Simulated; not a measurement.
# Run report: ZnPt, single-point calculation

The run: single-point calculation of ZnPt (2 atoms in the cell). Method and program: DFT r2SCAN, scalar-relativistic, plane waves, PAW, no spin polarisation.

The structure derives from an entry of the Crystallography Open Database. It belongs to a series of runs on one base structure; here: strain -0.040 along x and y, +0.080 along z, atoms carried along. Figures and captions count atoms from 1; the log counts them from 0 in places.

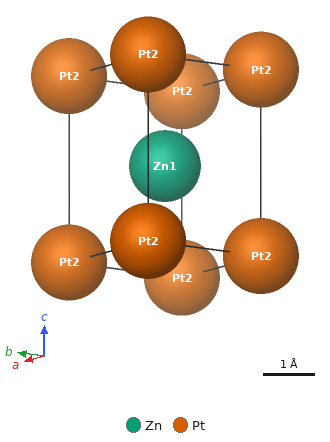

Fig. 1: The input geometry (spheres-only view of the cell of the calculation, seen at an oblique angle; atoms are numbered from 1 in the order of the input). An atom can appear more than once, as a periodic image.

**The input**
```yaml
crystal:
  lattice:
    - [2.74944, 0.0, 0.0]
    - [0.0, 2.74944, 0.0]
    - [0.0, 0.0, 3.7908]
  atoms:
    - { symbol: Zn, position: [0.5, 0.5, 0.5] }
    - { symbol: Pt, position: [0.0, 0.0, 0.0] }
basis:
  ecutwfc: 500
kpoints:
  mp_grid: { grid: [16, 16, 14] }
hamiltonian:
  xc: r2scan
scf:
  occupations: { method: gaussian, width: 0.15 }
output:
  forces: true
  stress: true
  eigenvalues: true
  write_density: true
  write_potential: true
  elf: true
  volumetric_format: npy
```

Hardware: 1 thread of Arm Neoverse V1, 24 GiB of memory available, shared host.

Launched with:
```bash
dft run input.yaml --threads 1 --pin off --max-ram 2560MiB --backend cpu --events-out ev --progress --plain --runs-dir out
```

**What the program printed**
```
Engine: dft, aarch64-unknown-linux-gnu
Pseudopotentials: kind: paw
Pseudopotential: Zn, paw, valence charge 12, recommended cutoff 500 eV (meta_gga), Zn.paw
Pseudopotential: Pt, paw, valence charge 18, recommended cutoff 500 eV (meta_gga), Pt.paw
Functional definition: r2SCAN
  parameter k0 = 0.174
  parameter k1 = 0.065
  parameter a1 = 4.9479
  exchange = r2scan_x(k0 = k0, k1 = k1, a1 = a1)
  correlation = r2scan_c
Crystal: 2 atoms, lattice volume = 28.656 Å³
Basis set: ecut = 500 eV, 709 PW (Γ), exchange–correlation on 96×96×120 points (64 copies of the dense FFT grid, shifted against one another)
Bands: 19, of which v1, the nominal top of the filled ones, is band 15 counted from 1 (14 counted from 0)
Symmetry: 16 space group operations
Space group: P4/mmm (ITA 123), of the structure as read, at distance tolerance 3.1e-5 Å
k-points: 360 of 3584
Non-local potential: Zn, projectors of the file, l = 0: 2, l = 1: 2, l = 2: 3, l = 3: 1
Non-local potential: Pt, projectors of the file, l = 0: 3, l = 1: 2, l = 2: 2, l = 3: 1
PAW form: soft (Blöchl's): semilocal exchange-correlation on the pseudo side does not see the compensation charge
PAW frozen core: Zn, regenerated for the run's functional (the file was generated under x = pbe(κ = 0.804, μ = 0.2195149727645171), c = pbe(β = 0.06672455060314922))
PAW frozen core: Pt, regenerated for the run's functional (the file was generated under x = pbe(κ = 0.804, μ = 0.2195149727645171), c = pbe(β = 0.06672455060314922))
PAW one-centre angular grid: Zn, 590 points (default); XC on 261 of its mesh's 2673 points in the sphere
PAW one-centre angular grid: Pt, 590 points (default); XC on 160 Gauss nodes
Initial density: superposition of atomic densities (neutral atoms: chi_scale 0, normalization atom), corrected by the library's trained network
Initial wavefunctions: pseudopotential atomic-orbital guess
Functional: x = r2scan, c = r2scan; τ floored in thin density (d = 2e-4 eV/Å³)
SCF iter   1: F=—  HF=-15863.641663 eV  |F-HF|=—  |Δ(HF+E_count)|=         —  Δρ=1.94e-2  dr2=6.20e-2  dr2_τ=1.58e-2  ethr=1.77e-3  ⟨swp⟩=5.0  Hψ=30110  notcnv=0
preconditioner: auto → none  [metal: Δε(μ)=0.046 eV  Ē_g=12.463 eV  σ=0.150 eV  W_gap=0.17  n_scr=6 (ndim 8)  ℏωp=32.5 eV  f_vac=0.000  D(μ)=0.52/eV (n_scr^D=2)  sad-step TF]
SCF iter   2: F=—  HF=-15863.638461 eV  |F-HF|=—  |Δ(HF+E_count)|=   3.20e-3  Δρ=5.37e-3  dr2=6.34e-3  dr2_τ=7.23e-4  ethr=2.07e-4  ⟨swp⟩=2.0  Hψ=15021  notcnv=0  defer=38
SCF iter   3: F=—  HF=-15863.638560 eV  |F-HF|=—  |Δ(HF+E_count)|=   9.90e-5  Δρ=5.10e-3  dr2=5.65e-3  dr2_τ=6.59e-4  ethr=2.11e-5  ⟨swp⟩=2.0  Hψ=11076  notcnv=0  defer=38
SCF iter   4: F=—  HF=-15863.637629 eV  |F-HF|=—  |Δ(HF+E_count)|=   9.31e-4  Δρ=1.73e-3  dr2=9.84e-4  dr2_τ=1.26e-4  ethr=1.88e-5  ⟨swp⟩=2.1  Hψ=10323  notcnv=0  defer=40
SCF iter   5: F=—  HF=-15863.637407 eV  |F-HF|=—  |Δ(HF+E_count)|=   2.23e-4  Δρ=4.52e-4  dr2=4.70e-5  dr2_τ=1.24e-6  ethr=3.28e-6  ⟨swp⟩=1.2  Hψ=10470  notcnv=0  defer=40
SCF iter   6: F=—  HF=-15863.637415 eV  |F-HF|=—  |Δ(HF+E_count)|=   8.13e-6  Δρ=1.24e-4  dr2=3.49e-6  dr2_τ=1.23e-7  ethr=1.57e-7  ⟨swp⟩=2.0  Hψ=10956  notcnv=0  defer=40
SCF iter   7: F=—  HF=-15863.637417 eV  |F-HF|=—  |Δ(HF+E_count)|=   1.56e-6  Δρ=2.84e-5  dr2=1.95e-7  dr2_τ=8.46e-9  ethr=1.16e-8  ⟨swp⟩=2.0  Hψ=11056  notcnv=0  defer=40
SCF iter   8: F=-15863.637417 eV  HF=-15863.637417 eV  |F-HF|=2.43e-9  |Δ(HF+E_count)|=   1.90e-8  Δρ=2.73e-6  dr2=1.18e-9  dr2_τ=1.07e-10  ethr=3.33e-10  ⟨swp⟩=8.6  Hψ=44981  notcnv=0
SCF 1 converged in 8 iterations: F = -15863.637417 eV  dr2 = 1.18e-9
  greatest PAW one-centre occupation: 1.000 electrons in one spin orbital (limit 2), on the Pt atom at site 1 (counted from 0), in its partial waves of l = 0
SCF converged after 8 iterations
Free energy (F): -15863.637417 eV
Harris-Foulkes:  -15863.637417 eV  (|F-HF|=2.43e-9)
Internal energy: -15863.631575 eV  (E = F + TS)
E sigma→0 (E₀):  -15863.634496 eV
Entropy (-TS):   -0.005841 eV (-2.921 meV/atom)
Fermi energy:    17.845562 eV
--- Per-component energies (eV) ---
  E_band       = -107.048482
  E_kinetic    = 770.564674
  E_local      = -3014.183411  (includes V_loc(G=0)·N_el)
  E_nonlocal   = 818.071620
  E_hartree    = 1196.640821
  E_xc         = -375.522216
  E_vxc        = -393.637095  (∫ρ·V_xc dr)
  E_paw        = -11328.684783  (= ΣΔE_a)
  E_vpaw       = -706.056667  (= ΣTr[D̂ρ^β])
  E_aug_tail   = 0.000088  (compensation charges beyond the density's cutoff)
  E_vtau       = 24.911372  (kinetic-family band-sum trace: ∫τ·v_τ [+ j·A + Jᵃ·Aᵃ] dr)
  E_ewald      = -3930.104256
  E_core_change = -0.414113  (= ΣΔE_core)
  E_smearing   = -0.005841  (= −TS)
  E_closure    = -0.000000  (closes the sum)
  Σ components = -15863.637417   (vs F -15863.637417, Δ=0.00e0)
--- Forces (eV/Å), atoms counted from 1 ---
  atom   1  Zn     0.00000000    -0.00000000     0.00000000
  atom   2  Pt    -0.00000000     0.00000000     0.00000000
  max |Σ_I F_I| component: 2.05e-29 eV/Å
--- Stress (GPa, compression-positive) ---
        3.662082       0.000000       0.000000
        0.000000       3.662082       0.000000
        0.000000       0.000000      -9.384589
  P = ⅓ Tr σ = -0.6868 GPa (-6.868 kbar)
--- Band table (eV; the first three rows and the last of 360) ---
  k-point 0: bands = ["-82.4311", "-36.0955", "-35.9198", "-35.9198", "7.1055", "9.7539", "9.7987", "10.6484", "10.6484", "10.8962", "12.6622", "13.3037", "16.3784", "16.3784", "17.2633", "18.7316", "25.1823", "28.2478", "28.2478"]
  k-point 1: bands = ["-82.4311", "-36.0959", "-35.9198", "-35.9198", "7.1731", "9.7678", "9.8079", "10.6537", "10.6537", "10.8971", "12.6506", "13.2669", "16.3464", "16.3464", "17.2616", "18.3919", "25.6343", "28.3702", "28.3702"]
  k-point 2: bands = ["-82.4311", "-36.0969", "-35.9198", "-35.9198", "7.3737", "9.8069", "9.8341", "10.6687", "10.6687", "10.8996", "12.6179", "13.1495", "16.2582", "16.2582", "17.2570", "17.5967", "26.7708", "28.7294", "28.7294"]
  k-point 359: bands = ["-82.4020", "-36.1888", "-36.1888", "-36.0429", "10.0031", "10.3143", "10.3143", "10.8598", "11.1637", "11.7665", "12.6918", "12.6918", "16.1529", "18.7816", "21.5813", "23.4651", "23.4651", "23.9576", "24.4877"]
```

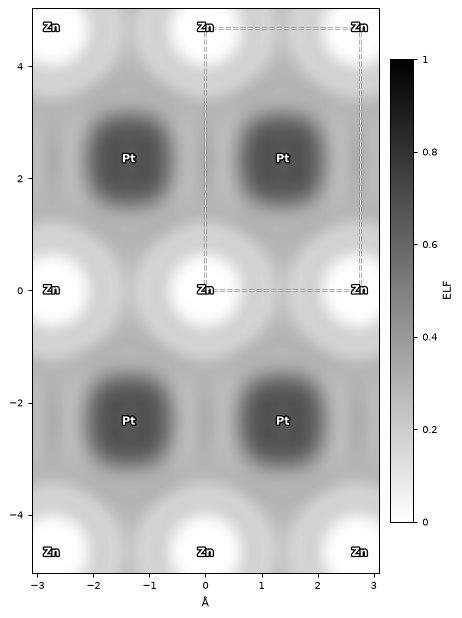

Fig. 2: ELF on the (011) plane of the conventional cell. Atoms in the plane: Zn and Pt. Zn–Pt (2.72 Å): the ELF is about 0.30 at the midpoint; no localised pair between them. Zn–Zn (2.75 Å): the ELF is about 0.20 at the midpoint (no localised pair between them). Pt–Pt (2.75 Å): the ELF is about 0.35 at the midpoint; no localised pair between them. The strong features right at Pt lie inside the PAW spheres (semicore, d or f shells) and say nothing about bonding. Core electrons are frozen (PAW), so the fields are smoothed inside the atomic spheres.

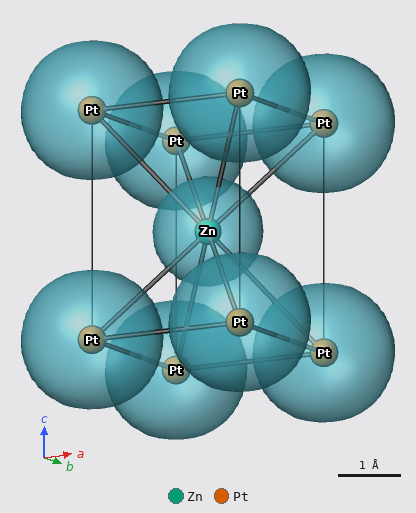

Fig. 3: Isosurface of the valence charge density (pseudo) at 0.5 e/Å³ (cyan), seen at an oblique angle. Sticks mark near contacts. The outline is the cell set on symmetry axes. At this value the density breaks into separate islands; it holds about 80 % of the electrons treated as valence (semicore included). It is pinched off along the Zn–Pt (2.72 Å), Zn–Zn (2.75 Å) and Pt–Pt (2.75 Å) contacts. On the grid the lowest density along these lines, outside the cores, is 0.28 e/Å³ (Zn–Pt, 2.72 Å), 0.18 e/Å³ (Zn–Zn, 2.75 Å) and 0.4 e/Å³ (Pt–Pt, 2.75 Å).

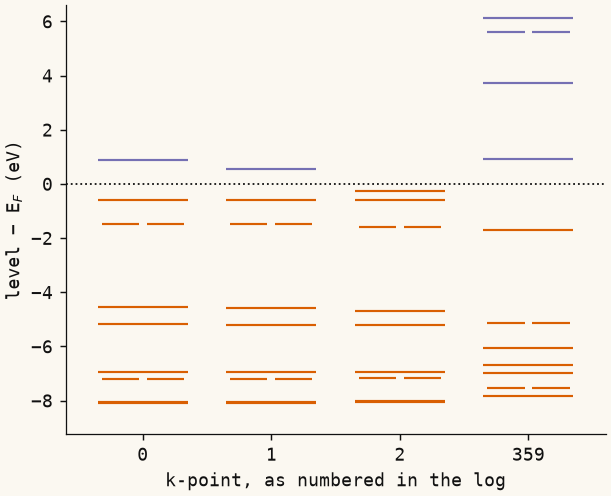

Fig. 4: Kohn–Sham levels near the Fermi level (dotted) at the few k-points that the log prints; levels within 0.02 eV of each other stand side by side. The system is metallic on the full mesh.

**Results in brief**

| quantity | value |
| --- | --- |
| outcome | converged |
| space group (tolerance 0.01 Å) | P4/mmm (123) |
| electrons treated | 30 |
| free energy | −15863.6374 eV |
| Fermi energy | 17.846 eV |
| gap on the k-point mesh | none (metallic) |
| pressure | −0.69 GPa |
| largest force (length of the vector) | under 0.001 eV/Å |
| wall time | 34 s |
| peak memory | 0.54 GiB |

**Notes**

Spin–orbit coupling is left out, which matters for Pt.
